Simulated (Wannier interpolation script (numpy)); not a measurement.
# Hall conductivity of ferromagnetic AlFe₃

AlFe₃ (space group Fm3̄m, No. 225), with a = 5.774 Å. The ferromagnetic state has a spin moment of 6.41 μB a primitive cell. The sum runs over 64 × 64 × 64 k-points of a Wannier model, built from a PBE run with spin–orbit coupling in Quantum ESPRESSO on 4 × 4 × 4 points, with Fermi occupations at 300 K. Moments lie along a cube edge. The conductivity is counted along the magnetisation, which points against the majority spins.

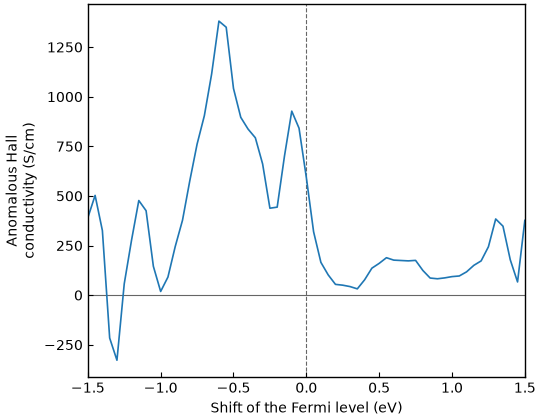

The anomalous Hall conductivity of the neutral crystal, at zero shift, is 593 S/cm. A shift by up to 0.1 eV either way takes it anywhere between 165 and 927 S/cm. The curve crosses zero at about −1.35 and −1.25 eV. The curve lies farthest from zero at −0.60 eV, with 1380 S/cm. Other potentials or Wannier functions can move such values by a tenth or more. Small kinks in the curve can come from the finite mesh. The horizontal axis shifts the Fermi level through fixed bands, a rough stand-in for doping or alloying. This is the intrinsic part alone; skew scattering and side jump are left out.

Unless a measurement is named, the values are calculated.

Measured cost of this study's runs, whether or not they are used above (PBE, spin-orbit, AlFe3, 4 atoms, cutoff 1047.6 eV), on shared hosts:

| program | run | k-mesh | hardware | wall time |
| --- | --- | --- | --- | --- |
| Quantum ESPRESSO's pw.x | SCF | 6×6×6 | 4 MPI ranks of Intel Xeon 6975P-C (Granite Rapids) | 89 s |
| Quantum ESPRESSO's pw.x | states at fixed density | 4×4×4 | 4 MPI ranks of Intel Xeon 6975P-C (Granite Rapids) | 2.9 min |
| Wannier interpolation script | sums over meshes up to 64×64×64 | 4×4×4 | 4 threads of Intel Xeon 6975P-C (Granite Rapids) | 2.1 min |

Each time is that of one step. Some steps read the files of earlier runs, which need not all be listed here.
